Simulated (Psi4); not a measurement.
# C3H3NO (oxazole) at B3LYP/6-31G(d) (spherical functions)

Aim: the vertical ionisation energy of C3H3NO (oxazole) at B3LYP/6-31G* (spherical functions), from 2 runs. 

The results are computed with Psi4 1.11.

1 further run of the same task is left out (set aside as unsound or not needed).

**What was measured.**

NIST CCCBDB quotes, for the gas: dipole moment 1.5 D.

How close the calculation comes is told below.

## (1) The molecule

C3H3NO has 8 atoms, charge 0, and is taken as a singlet. SMILES: `c1cocn1`. The shape is that of a PBE0-D4/def2-TZVP optimisation.

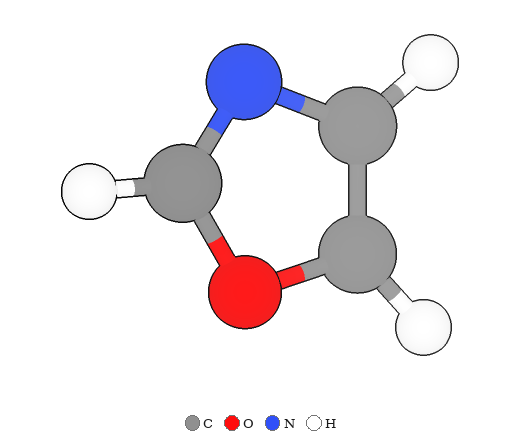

The structure, seen from a chosen angle (carbon grey, oxygen red, nitrogen blue, hydrogen white).

## (2) Energy and gradient at B3LYP/6-31G(d) (spherical functions)

c3h3no.py reads:

```python
import psi4

psi4.set_memory(1600000000)
psi4.set_num_threads(1)
psi4.core.set_output_file('c3h3no.out', False)

mol = psi4.geometry("""
0 1
C     -0.061900     0.929600     0.395600
C      1.003400     0.196300     0.014100
O      0.543600    -0.991000    -0.459600
C     -0.792200    -0.904500    -0.335200
N     -1.214100     0.202900     0.162800
H     -0.086300     1.920900     0.818200
H      2.069100     0.345200     0.007300
H     -1.369200    -1.756600    -0.659100
symmetry c1
no_reorient
no_com
""")

psi4.set_options({
    'basis': '6-31G*',
    'puream': True,
    'e_convergence': 1e-09,
    'd_convergence': 1e-08,
    'scf_type': 'pk',
    'dft_radial_points': 99,
    'dft_spherical_points': 590,
})

result, w = psi4.gradient('B3LYP', return_wfn=True)
print('gradient / Eh bohr^-1')
print(result.np.round(6))
print(f'energy = {w.energy():.10f} Eh')
```

Launch:

```console
$ python c3h3no.py
```

c3h3no.out (excerpt; [...] marks lines left out):

```text
[...]
  Running in c1 symmetry.
[...]
  Nuclear repulsion =  164.211462562789649
[...]
  Multiplicity = 1
[...]
  Nalpha       = 18
  Nbeta        = 18
[...]
    Number of basis functions: 76
[...]
   @RKS iter   1:  -245.86361955930096    1.86794e-02   8.18756e-03 DIIS/ADIIS
[...]
   @RKS iter  12:  -246.06456867859029   -1.21645e-11   6.12744e-09 DIIS
[...]
    Orbital Energies [Eh]
    ---------------------
    Doubly Occupied:
       1A    -19.227318     2A    -14.328793     3A    -10.266509
       4A    -10.239974     5A    -10.208906     6A     -1.143625
       7A     -0.924739     8A     -0.770881     9A     -0.630974
      10A     -0.602068    11A     -0.548856    12A     -0.476673
      13A     -0.463284    14A     -0.429988    15A     -0.400193
      16A     -0.323013    17A     -0.289291    18A     -0.251932
[...]
  @RKS Final Energy:  -246.06456867859029
   => Energetics <=
    Nuclear Repulsion Energy =            164.2114625627896487
    One-Electron Energy =                -658.3576174808504220
    Two-Electron Energy =                 274.7163856377703155
    DFT Exchange-Correlation Energy =     -26.6347993982998119
    Empirical Dispersion Energy =           0.0000000000000000
    VV10 Nonlocal Energy =                  0.0000000000000000
    Total Energy =                       -246.0645686785902910
[...]
 Multipole Moments:
 ------------------------------------------------------------------------------------
     Multipole            Electronic (a.u.)      Nuclear  (a.u.)        Total (a.u.)
 ------------------------------------------------------------------------------------
 L = 1.  Multiply by 2.5417464519 to convert [e a0] to [Debye]
 Dipole X            :          5.5885327           -4.9898218            0.5987109
 Dipole Y            :          8.7462882           -8.8246431           -0.0783548
 Dipole Z            :          3.5627847           -3.6354551           -0.0726704
 Magnitude           :                                                    0.6081736
[...]
  -Total Gradient:
     Atom            X                  Y                   Z
    ------   -----------------  -----------------  -----------------
       1        0.000866823429    -0.007196693235    -0.003106433335
       2       -0.010473197522    -0.003848606669    -0.000978394340
       3       -0.008197714307     0.009715250668     0.004703561886
       4        0.006822615179     0.009054319980     0.003368866318
       5        0.011689930039    -0.007182207119    -0.003807736247
       6        0.000474548318    -0.001880263808    -0.000824298814
       7       -0.001655457904     0.000246519900     0.000213927792
       8        0.000469799715     0.001093211264     0.000431312192
[...]
```

The script printed:

```text
gradient / Eh bohr^-1
[[ 0.000867 -0.007197 -0.003106]
 [-0.010473 -0.003849 -0.000978]
 [-0.008198  0.009715  0.004704]
 [ 0.006823  0.009054  0.003369]
 [ 0.01169  -0.007182 -0.003808]
 [ 0.000475 -0.00188  -0.000824]
 [-0.001655  0.000247  0.000214]
 [ 0.00047   0.001093  0.000431]]
energy = -246.0645686786 Eh
```

Wall time 26 s (1 thread of Intel Xeon at 2.70GHz, shared host); peak memory 1.2 GiB.

## (3) The doublet cation at the same level

job.json reads:

```json
{
  "schema_name": "qcschema_input",
  "schema_version": 1,
  "molecule": {
    "schema_name": "qcschema_molecule",
    "schema_version": 2,
    "symbols": ["C", "C", "O", "C", "N", "H", "H", "H"],
    "geometry": [-0.11697405, 1.75668941, 0.74757565, 1.89615119, 0.37095324, 0.02664514, 1.02725512, -1.87271859, -0.86851813, -1.49704104, -1.70925728, -0.6334362, -2.29431649, 0.38342543, 0.30764741, -0.16308336, 3.62997491, 1.54617392, 3.91003232, 0.65233346, 0.013795, -2.58741301, -3.31949291, -1.24551849],
    "molecular_charge": 1,
    "molecular_multiplicity": 2,
    "fix_symmetry": "c1"
  },
  "driver": "gradient",
  "model": {
    "method": "b3lyp",
    "basis": "6-31G*"
  },
  "keywords": {
    "reference": "uks",
    "puream": true,
    "e_convergence": 1e-09,
    "d_convergence": 1e-08,
    "scf_type": "pk",
    "dft_radial_points": 99,
    "dft_spherical_points": 590,
    "maxiter": 100,
    "scf_properties": ["MULLIKEN_CHARGES", "WIBERG_LOWDIN_INDICES", "DIPOLE"]
  }
}
```

Launch:

```console
$ psi4 --qcschema job.json -n 1 --memory 1600MB
```

stdout (excerpt; [...] marks lines left out):

```text
[...]
  Running in c1 symmetry.
[...]
  Nuclear repulsion =  164.211462584441165
[...]
  Multiplicity = 2
[...]
  Nalpha       = 18
  Nbeta        = 17
[...]
    Number of basis functions: 76
[...]
   @UKS iter   1:  -245.60452289091276    2.77776e-01   6.33273e-03 ADIIS/DIIS
[...]
   @UKS iter  17:  -245.71309827701802   -5.96856e-13   6.05068e-09 DIIS
[...]
   @S^2 Observed:                7.577603643E-01
[...]
  @UKS Final Energy:  -245.71309827701802
   => Energetics <=
    Nuclear Repulsion Energy =            164.2114625844411648
    One-Electron Energy =                -648.2952416570059313
    Two-Electron Energy =                 264.7338020568879529
    DFT Exchange-Correlation Energy =     -26.3631212613411741
    Empirical Dispersion Energy =           0.0000000000000000
    VV10 Nonlocal Energy =                  0.0000000000000000
    Total Energy =                       -245.7130982770179912
[...]
 Multipole Moments:
 ------------------------------------------------------------------------------------
     Multipole            Electronic (a.u.)      Nuclear  (a.u.)        Total (a.u.)
 ------------------------------------------------------------------------------------
 L = 1.  Multiply by 2.5417464519 to convert [e a0] to [Debye]
 Dipole X            :          0.0026211            0.8217875            0.8244086
 Dipole Y            :         -0.5733080            0.8734873            0.3001794
 Dipole Z            :         -0.2436828            0.3168134            0.0731306
 Magnitude           :                                                    0.8804006
[...]
  -Total Gradient:
     Atom            X                  Y                   Z
    ------   -----------------  -----------------  -----------------
       1        0.085410943369    -0.025064605118    -0.016249480437
       2       -0.048273181935     0.057085515153     0.027384457953
       3       -0.031380589274    -0.004353633594     0.000243191391
       4        0.001818334703     0.028092471609     0.011786945574
       5       -0.004871592346    -0.053775552895    -0.022508693656
       6        0.000402145612    -0.004350981378    -0.001872829339
       7       -0.005924293680    -0.001298575624    -0.000158181992
       8        0.002815596148     0.003666746590     0.001375332786
[...]
```

The result, in JSON:

```text
{
 "driver": "gradient",
 "model": {
  "method": "b3lyp",
  "basis": "6-31G*"
 },
 "success": true,
 "return_result": [0.08541094336925392, -0.025064605117861127, -0.016249480437039984, -0.048273181934545495, 0.057085515152837135, 0.02738445795319237, -0.03138058927355253, -0.004353633593539241, 0.00024319139115194788, 0.001818334702910096, 0.028092471609299285, 0.011786945574404115, -0.004871592346133435, -0.053775552895461626, -0.022508693656067807, 0.00040214561213022457, -0.004350981378056978, -0.00187282933932309, -0.005924293679922726, -0.0012985756238702503, -0.00015818199222162894, 0.0028155961480407915, 0.003666746589670894, 0.0013753327855312858],
 "properties": {
  "calcinfo_nbasis": 76,
  "calcinfo_nmo": 76,
  "calcinfo_nalpha": 18,
  "calcinfo_nbeta": 17,
  "calcinfo_natom": 8,
  "nuclear_repulsion_energy": 164.21146258444116,
  "return_energy": -245.71309827701802,
  "return_gradient": [0.08541094336925392, -0.025064605117861127, -0.016249480437039984, -0.048273181934545495, 0.057085515152837135, 0.02738445795319237, -0.03138058927355253, -0.004353633593539241, 0.00024319139115194788, 0.001818334702910096, 0.028092471609299285, 0.011786945574404115, -0.004871592346133435, -0.053775552895461626, -0.022508693656067807, 0.00040214561213022457, -0.004350981378056978, -0.00187282933932309, -0.005924293679922726, -0.0012985756238702503, -0.00015818199222162894, 0.0028155961480407915, 0.003666746589670894, 0.0013753327855312858],
  "scf_one_electron_energy": -648.2952416570059,
  "scf_two_electron_energy": 264.73380205688795,
  "scf_xc_energy": -26.363121261341174,
  "scf_dipole_moment": [0.824408622194179, 0.3001793511598756, 0.07313059198485644],
  "scf_total_energy": -245.71309827701802,
  "scf_total_gradient": [0.08541094336925392, -0.025064605117861127, -0.016249480437039984, -0.048273181934545495, 0.057085515152837135, 0.02738445795319237, -0.03138058927355253, -0.004353633593539241, 0.00024319139115194788, 0.001818334702910096, 0.028092471609299285, 0.011786945574404115, -0.004871592346133435, -0.053775552895461626, -0.022508693656067807, 0.00040214561213022457, -0.004350981378056978, -0.00187282933932309, -0.005924293679922726, -0.0012985756238702503, -0.00015818199222162894, 0.0028155961480407915, 0.003666746589670894, 0.0013753327855312858],
  "scf_iterations": 17
 }
}
```

Run time: 35 s. Hardware: 1 thread of Intel Xeon at 2.70GHz, shared host; peak memory 1.2 GiB.

## (4) Outcome

Level: B3LYP/6-31G* (spherical functions).

| quantity | value |
| --- | --- |
| singlet C3H3NO: total energy | -246.06457 Eh |
| singlet C3H3NO: dipole moment | 1.55 D |
| singlet C3H3NO: HOMO energy | -6.86 eV |
| singlet C3H3NO: LUMO energy | 0.10 eV |
| singlet C3H3NO: HOMO–LUMO gap | 6.95 eV |
| singlet C3H3NO: largest force on an atom | 0.732 eV/Å |
| doublet cation: total energy | -245.71310 Eh |
| doublet cation: HOMO energy (highest over α and β) | -14.91 eV |
| doublet cation: LUMO energy (lowest over α and β) | -12.26 eV |
| doublet cation: ⟨S²⟩ | 0.758 |
| doublet cation: largest force on an atom | 4.653 eV/Å |
| vertical ionisation energy (to the doublet cation) | 9.564 eV |

Removing an electron at fixed nuclei costs 9.56 eV (923 kJ/mol). The largest force (singlet C3H3NO) is 0.73 eV/Å: the shape isn't a stationary point for this species at this level. The negative HOMO energy of the first species, 6.86 eV, lies 2.71 eV below that difference. At B3LYP/6-31G*: The measured dipole moment is 1.50 D (NIST CCCBDB); the computed value is 0.05 D (3 %) too high.
